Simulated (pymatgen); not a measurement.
# Ga₂CoO₄ in two crystal structures

Ga₂CoO₄ is shown here in two structures: cubic Fd3̄m with a = 8.349 Å, and orthorhombic Pnna with a = 5.701 Å, b = 5.819 Å and c = 8.510 Å; both cells were computed by DFT. Both are simulations from the crystal structure: Cu Kα radiation (1.5418 Å), from 0° to 50°, kinematic theory, the atoms at rest. Lines under 2 % of the strongest are left out.

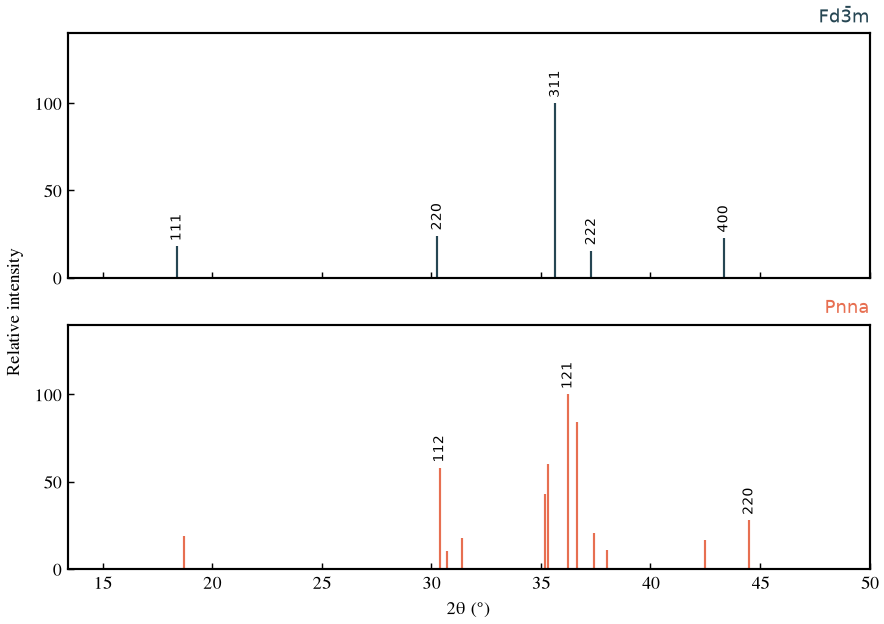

A line at 36.66° (84 %) points to Pnna: Fd3̄m has none within 0.6° of it. The Fd3̄m form takes 10.4 Å³ an atom, the Pnna form 10.1 Å³. The simulation doesn't tell which of the two is stable.

Wall times of the underlying runs (pymatgen, X-ray powder pattern, Ga2CoO4): 2 runs, 2.7 to 3.9 s each, on 1 thread of Arm Neoverse N1, shared host.
